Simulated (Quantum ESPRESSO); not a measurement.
# Carriers in ScHO2, part 2 of 6

How do electrons and holes move in ScHO2? Find the band edges, their curvature and the transport coefficients against doping.

Quantum ESPRESSO 7.5; DFT PBEsol, scalar-relativistic, plane waves, PseudoDojo norm-conserving pseudopotentials.

So far, gap on the ground-state mesh (eV): step 2 (a first look on a coarse mesh) 4.01.

### 3. Relaxing the structure

Band edges move by tens of meV for each per cent of volume, so cell and ions are relaxed before anything is read from the bands.

relax.in reads:

```
 &control
    calculation='vc-relax',
    prefix='x',
    outdir='./tmp',
    pseudo_dir='./pseudo',
    tprnfor=.true.,
    tstress=.true.,
    forc_conv_thr=2.0d-05,
    etot_conv_thr=1.0d-07,
    nstep=40,
 /
 &system
    ibrav=0,
    nat=4,
    ntyp=3,
    ecutwfc=84.0,
    occupations='fixed',
    nbnd=14,
 /
 &electrons
    conv_thr=1.0d-11,
    mixing_beta=0.7,
    electron_maxstep=100,
 /
 &ions
 /
 &cell
    press_conv_thr=0.1,
 /
ATOMIC_SPECIES
 Sc     44.9559  Sc.upf
 H       1.0080  H.upf
 O      15.9990  O.upf
CELL_PARAMETERS angstrom
     1.616588939    0.933338059    4.530924000
    -1.616588939    0.933338059    4.530924000
     0.000000000   -1.866676118    4.530924000
ATOMIC_POSITIONS crystal
 Sc     0.000000000   0.000000000   0.000000000
 H      0.500000000   0.500000000   0.500000000
 O      0.589701000   0.589701000   0.589701000
 O      0.410299000   0.410299000   0.410299000
K_POINTS automatic
 9 9 9 0 0 0
```

On the command line:

```
OMP_NUM_THREADS=1 mpirun -n 4 pw.x -nk 4 -in relax.in > relax.out
```

Log:

```text
[banner, memory and clock lines left out]
Program PWSCF v.7.5

     Message from routine setup:
     using ibrav=0 with symmetry is DISCOURAGED, use correct ibrav instead

     G-vector sticks info

     bravais-lattice index     =            0
     lattice parameter (alat)  =       9.2604  a.u.
     unit-cell volume          =     276.8045 (a.u.)^3
     number of atoms/cell      =            4
     number of atomic types    =            3
     number of electrons       =        24.00
     number of Kohn-Sham states=           14
     kinetic-energy cutoff     =      84.0000  Ry
     charge density cutoff     =     336.0000  Ry
     scf convergence threshold =      1.0E-11
     mixing beta               =       0.7000
     number of iterations used =            8  plain     mixing
     energy convergence thresh.=      1.0E-07
     force convergence thresh. =      2.0E-05
     press convergence thresh. =      1.0E-01
     Exchange-correlation= PBESOL
                           (   1   4  10   8   0   0   0)
     nstep                     =           40

     celldm(1)=   9.260381  celldm(2)=   0.000000  celldm(3)=   0.000000
     celldm(4)=   0.000000  celldm(5)=   0.000000  celldm(6)=   0.000000

     crystal axes: (cart. coord. in units of alat)
               a(1) = (   0.329890   0.190462   0.924606 )
               a(2) = (  -0.329890   0.190462   0.924606 )
               a(3) = (   0.000000  -0.380925   0.924606 )

     reciprocal axes: (cart. coord. in units 2 pi/alat)
               b(1) = (  1.515655  0.875064  0.360514 )
               b(2) = ( -1.515655  0.875064  0.360514 )
               b(3) = (  0.000000 -1.750128  0.360514 )

     PseudoPot. # 1 for Sc read from file:
     ./pseudo/Sc.upf
     Pseudo is Norm-conserving + core correction, Zval = 11.0
     Using radial grid of 1642 points,  6 beta functions with:
                l(1) =   0
                l(2) =   0
                l(3) =   1
                l(4) =   1
                l(5) =   2
                l(6) =   2

     PseudoPot. # 2 for H  read from file:
     ./pseudo/H.upf
     Pseudo is Norm-conserving, Zval =  1.0
     Using radial grid of 1180 points,  3 beta functions with:
                l(1) =   0
                l(2) =   0
                l(3) =   1

     PseudoPot. # 3 for O  read from file:
     ./pseudo/O.upf
     Pseudo is Norm-conserving + core correction, Zval =  6.0
     Using radial grid of  936 points,  5 beta functions with:
                l(1) =   0
                l(2) =   0
                l(3) =   1
                l(4) =   1
                l(5) =   2

     atomic species   valence    mass     pseudopotential
     Sc               11.00    44.95590     Sc( 1.00)
     H                 1.00     1.00800     H ( 1.00)
     O                 6.00    15.99900     O ( 1.00)

     12 Sym. Ops., with inversion, found

   Cartesian axes

     site n.     atom                  positions (alat units)
         1        Sc     tau(   1) = (   0.0000000   0.0000000   0.0000000  )
         2        H      tau(   2) = (   0.0000000   0.0000000   1.3869092  )
         3        O      tau(   3) = (   0.0000000  -0.0000000   1.6357235  )
         4        O      tau(   4) = (   0.0000000  -0.0000000   1.1380949  )

     number of k points=    85
                       cart. coord. in units 2pi/alat
        k(    1) = (   0.0000000   0.0000000   0.0000000), wk =   0.0027435
        k(    2) = (   0.0000000  -0.1944587   0.0400571), wk =   0.0164609
        k(    3) = (   0.0000000  -0.3889173   0.0801142), wk =   0.0164609
        k(    4) = (   0.0000000  -0.5833760   0.1201713), wk =   0.0164609
        k(    5) = (   0.0000000  -0.7778346   0.1602284), wk =   0.0164609
        k(    6) = (  -0.1684061  -0.0972293   0.0801142), wk =   0.0164609
        k(    7) = (  -0.1684061  -0.2916880   0.1201713), wk =   0.0329218
        k(    8) = (  -0.1684061  -0.4861466   0.1602284), wk =   0.0329218
        k(    9) = (  -0.1684061  -0.6806053   0.2002855), wk =   0.0329218
        k(   10) = (  -0.1684061   0.8750639  -0.1201713), wk =   0.0329218
        k(   11) = (  -0.1684061   0.6806053  -0.0801142), wk =   0.0329218
        k(   12) = (  -0.1684061   0.4861466  -0.0400571), wk =   0.0329218
        k(   13) = (  -0.1684061   0.2916880  -0.0000000), wk =   0.0164609
        k(   14) = (  -0.3368123  -0.1944587   0.1602284), wk =   0.0164609
        k(   15) = (  -0.3368123  -0.3889173   0.2002855), wk =   0.0329218
        k(   16) = (  -0.3368123  -0.5833760   0.2403426), wk =   0.0329218
[...]
Dense  grid:    28705 G-vectors     FFT dimensions: (  60,  60,  60)

     Initial potential from superposition of free atoms

     starting charge      23.9975, renormalised to      24.0000
     Starting wfcs are   19 randomized atomic wfcs

     per-process dynamical memory:    53.0 Mb

     Self-consistent Calculation

     iteration #  1     ecut=    84.00 Ry     beta= 0.70
     Davidson diagonalization with overlap
     ethr =  1.00E-02,  avg # of iterations =  2.0

     total energy              =    -163.74514572 Ry
     estimated scf accuracy    <       0.92652798 Ry

     iteration #  2     ecut=    84.00 Ry     beta= 0.70
     Davidson diagonalization with overlap
     ethr =  3.86E-03,  avg # of iterations =  4.9

     total energy              =    -163.67630817 Ry
     estimated scf accuracy    <       2.35605029 Ry

     iteration #  3     ecut=    84.00 Ry     beta= 0.70
     Davidson diagonalization with overlap
     ethr =  3.86E-03,  avg # of iterations =  4.5

     total energy              =    -164.18889773 Ry
     estimated scf accuracy    <       0.04707795 Ry

     iteration #  4     ecut=    84.00 Ry     beta= 0.70
     Davidson diagonalization with overlap
     ethr =  1.96E-04,  avg # of iterations =  3.2

     total energy              =    -164.19019016 Ry
     estimated scf accuracy    <       0.01913727 Ry

     iteration #  5     ecut=    84.00 Ry     beta= 0.70
     Davidson diagonalization with overlap
     ethr =  7.97E-05,  avg # of iterations =  4.6

     total energy              =    -164.19623889 Ry
     estimated scf accuracy    <       0.00111496 Ry

     iteration #  6     ecut=    84.00 Ry     beta= 0.70
     Davidson diagonalization with overlap
     ethr =  4.65E-06,  avg # of iterations =  4.8

     total energy              =    -164.19616532 Ry
     estimated scf accuracy    <       0.00065109 Ry

     iteration #  7     ecut=    84.00 Ry     beta= 0.70
     Davidson diagonalization with overlap
     ethr =  2.71E-06,  avg # of iterations =  3.8

[...]
Davidson diagonalization with overlap
     ethr =  1.45E-06,  avg # of iterations =  4.8

     total energy              =    -164.19843857 Ry
     estimated scf accuracy    <       0.00001170 Ry

     iteration #  8     ecut=    84.00 Ry     beta= 0.70
     Davidson diagonalization with overlap
     ethr =  4.87E-08,  avg # of iterations =  4.4

     total energy              =    -164.19844308 Ry
     estimated scf accuracy    <       0.00000101 Ry

     iteration #  9     ecut=    84.00 Ry     beta= 0.70
     Davidson diagonalization with overlap
     ethr =  4.21E-09,  avg # of iterations =  4.2

     total energy              =    -164.19844342 Ry
     estimated scf accuracy    <       0.00000002 Ry

     iteration # 10     ecut=    84.00 Ry     beta= 0.70
     Davidson diagonalization with overlap
     ethr =  7.57E-11,  avg # of iterations =  5.2

     total energy              =    -164.19844344 Ry
     estimated scf accuracy    <          3.0E-09 Ry

     iteration # 11     ecut=    84.00 Ry     beta= 0.70
     Davidson diagonalization with overlap
     ethr =  1.25E-11,  avg # of iterations =  2.9

     total energy              =    -164.19844344 Ry
     estimated scf accuracy    <          1.9E-10 Ry

     iteration # 12     ecut=    84.00 Ry     beta= 0.70
     Davidson diagonalization with overlap
     ethr =  8.00E-13,  avg # of iterations =  4.8

     total energy              =    -164.19844344 Ry
     estimated scf accuracy    <          2.3E-12 Ry

     iteration # 13     ecut=    84.00 Ry     beta= 0.70
     Davidson diagonalization with overlap
     ethr =  1.00E-13,  avg # of iterations =  2.5

     total energy              =    -164.19844344 Ry
     estimated scf accuracy    <          6.4E-13 Ry

     iteration # 14     ecut=    84.00 Ry     beta= 0.70
     Davidson diagonalization with overlap
     ethr =  1.00E-13,  avg # of iterations =  1.0

     End of self-consistent calculation

          k = 0.0000 0.0000 0.0000 (  3475 PWs)   bands (ev):

[...]
k = 0.0000-0.7874 0.1622 (  3480 PWs)   bands (ev):

[...]
k =-0.1705 0.2953-0.0000 (  3457 PWs)   bands (ev):

[...]
k =-0.3410 0.9843-0.0811 (  3476 PWs)   bands (ev):

[...]
k =-0.3410 0.7874-0.0406 (  3471 PWs)   bands (ev):

[...]
k =-0.3410 0.5906-0.0000 (  3469 PWs)   bands (ev):

[...]
k =-0.5115 1.0827-0.0406 (  3465 PWs)   bands (ev):

[...]
k =-0.6819 1.1811-0.0000 (  3468 PWs)   bands (ev):

[...]
k = 0.0000-0.1969 0.1622 (  3468 PWs)   bands (ev):

[...]
k = 0.0000-0.3937 0.2028 (  3468 PWs)   bands (ev):

[...]
k = 0.0000-0.5906 0.2433 (  3479 PWs)   bands (ev):

[...]
k =-0.0000 0.7874-0.0406 (  3482 PWs)   bands (ev):

[...]
k =-0.1705-0.4921 0.2839 (  3468 PWs)   bands (ev):

[...]
k =-0.1705 1.0827-0.0406 (  3478 PWs)   bands (ev):

[...]
k =-0.3410-0.1969 0.2839 (  3457 PWs)   bands (ev):

[...]
k =-0.3410-0.3937 0.3245 (  3465 PWs)   bands (ev):

[...]
k =-0.5115-0.2953 0.3650 (  3450 PWs)   bands (ev):

[...]
k = 0.8524 0.0984-0.2028 (  3473 PWs)   bands (ev):

[...]
k = 0.6819 0.3937-0.2028 (  3476 PWs)   bands (ev):

[...]
k = 0.6819 0.1969-0.1622 (  3468 PWs)   bands (ev):

[...]
k = 0.5115 0.2953-0.1217 (  3464 PWs)   bands (ev):

[...]
k = 0.0000-0.1969 0.2839 (  3463 PWs)   bands (ev):

[...]
k = 0.0000-0.3937 0.3245 (  3457 PWs)   bands (ev):

[...]
k = 0.0000 0.9843 0.0406 (  3464 PWs)   bands (ev):

[...]
k = 0.0000 0.7874 0.0811 (  3472 PWs)   bands (ev):

[...]
k =-0.1705-0.0984 0.3245 (  3475 PWs)   bands (ev):

[...]
k =-0.1705-0.2953 0.3650 (  3463 PWs)   bands (ev):

[...]
k =-0.1705 0.8859 0.1217 (  3476 PWs)   bands (ev):

[...]
k =-0.3410-0.1969 0.4056 (  3456 PWs)   bands (ev):

[...]
k =-0.3410 1.3780 0.0811 (  3464 PWs)   bands (ev):

[...]
k =-0.3410 1.1811 0.1217 (  3470 PWs)   bands (ev):

[...]
k =-0.3410 0.9843 0.1622 (  3476 PWs)   bands (ev):

[...]
k = 1.0229 0.5906-0.2433 (  3460 PWs)   bands (ev):

[...]
k = 1.0229 0.3937-0.2028 (  3464 PWs)   bands (ev):

[...]
k = 0.8524 0.4921-0.1622 (  3466 PWs)   bands (ev):

[...]
k = 0.0000-0.0000 0.3650 (  3475 PWs)   bands (ev):

[...]
k = 0.0000-0.1969 0.4056 (  3454 PWs)   bands (ev):

[...]
k =-0.0000 1.3780 0.0811 (  3455 PWs)   bands (ev):

   -40.7222 -19.6066 -19.5432 -19.3157 -10.6216  -9.7917   0.9680   3.4919
[...]
k = 0.0000 1.1811 0.1217 (  3458 PWs)   bands (ev):

   -40.6988 -19.7828 -19.5207 -19.3545 -10.6780  -9.5091   0.8675   3.3578
[...]
k =-0.1705-0.0984 0.4461 (  3465 PWs)   bands (ev):

   -40.7427 -19.6505 -19.3513 -19.2815 -10.6886  -9.9283   1.1081   3.5246
[...]
k =-0.1705 1.4764 0.1217 (  3462 PWs)   bands (ev):

   -40.7284 -19.6128 -19.4869 -19.3126 -10.6218  -9.8557   1.0351   3.6345
     3.7496   4.1693   5.3367   5.6701  11.0485  11.4750

          k =-0.1705 1.2796 0.1622 (  3461 PWs)   bands (ev):

   -40.7065 -19.6829 -19.5500 -19.3659 -10.6725  -9.5833   0.8851   3.6865
     3.8907   4.1898   5.0178   5.3684  10.9546  11.6091

          k = 1.1934 0.6890-0.2028 (  3452 PWs)   bands (ev):

   -40.7222 -19.6049 -19.5447 -19.3159 -10.6408  -9.7743   0.9828   3.7611
     3.8292   4.0624   5.1603   5.6512  10.8712  11.7321

          k =-0.0000 0.0000 0.4867 (  3483 PWs)   bands (ev):

   -40.7507 -19.6738 -19.2678 -19.2678 -10.5983 -10.1202   1.4060   3.5584
     3.5584   3.6093   6.0656   6.0656  11.1703  11.1703

          k = 0.0000 1.5749 0.1622 (  3470 PWs)   bands (ev):

   -40.7427 -19.6523 -19.3512 -19.2814 -10.5373 -10.0988   1.3076   3.5657
     3.6265   3.7968   5.7568   5.9527  11.0821  11.3441

     highest occupied, lowest unoccupied level (ev):     6.1964   10.2917

!    total energy              =    -164.19844344 Ry
     estimated scf accuracy    <          5.9E-14 Ry

     The total energy is the sum of the following terms:
     one-electron contribution =     -65.28685197 Ry
     hartree contribution      =      43.58948547 Ry
     xc contribution           =     -33.40441880 Ry
     ewald contribution        =    -109.09665814 Ry

     convergence has been achieved in  14 iterations

     Forces acting on atoms (cartesian axes, Ry/au):

     atom    1 type  1   force =     0.00000000    0.00000000    0.00000000
     atom    2 type  2   force =     0.00000000    0.00000000    0.00000000
     atom    3 type  3   force =    -0.00000000   -0.00000000    0.00001038
     atom    4 type  3   force =    -0.00000000   -0.00000000   -0.00001038

     Total force =     0.000015     Total SCF correction =     0.000000

     Computing stress (Cartesian axis) and pressure

          total   stress  (Ry/bohr**3)                   (kbar)     P=       -0.28
  -0.00000205  -0.00000000  -0.00000000           -0.30       -0.00       -0.00
   0.00000000  -0.00000205  -0.00000000            0.00       -0.30       -0.00
   0.00000000  -0.00000000  -0.00000171            0.00       -0.00       -0.25

     XML data file, charge density, pseudopotentials, collected wavefunctions
```

It took 5.8 min on 4 MPI ranks of Arm Neoverse V1, shared host; peak memory 0.11 GiB.

The steps of the relaxation:

```tsv
step	energy less that of the first step (eV)	largest force (eV/Å)	volume (Å³)
1	0.0000	0.2123	41.02
2	-0.0281	0.0237	39.80
3	-0.0290	0.0125	39.52
4	-0.0291	0.0062	39.53
5	-0.0291	0.0008	39.54
6	-0.0291	0.0003	39.53
7	-0.0288	0.0003	39.53
```

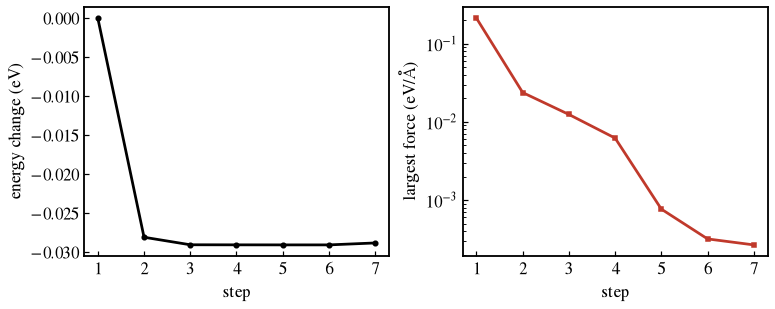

Energy and largest force along the relaxation.

```tsv
conventional cell, symmetrised	before	after	change
a (Å)	3.233	3.194	-1.2 %
b (Å)	3.233	3.194	-1.2 %
c (Å)	13.593	13.425	-1.2 %
volume (Å³/atom)	10.25	9.88	-3.6 %
```

Numbers from this step:

```
free energy                  : -2234.0336 eV
energy per atom              : -558.5084 eV
volume per atom              : 9.883 Å³
pressure                     : -0.02833 GPa
gap on the ground-state mesh : 4.095 eV
```

The relaxation ends with a largest force of 2.7e-4 eV/Å.

(Part 2 of 6 ends here.)

[Launcher and loader lines and one remark on files are left out of these logs.]

[Logs are printed without paths, hosts, clocks, repeated set-up lines and the standing remarks that a program may print on its own settings, such as how far it seeks lower states.]

[Hosts, paths, dates, database ids (printed as entryN), source tags and the programs' standing remarks are cut or masked in the printed files.]
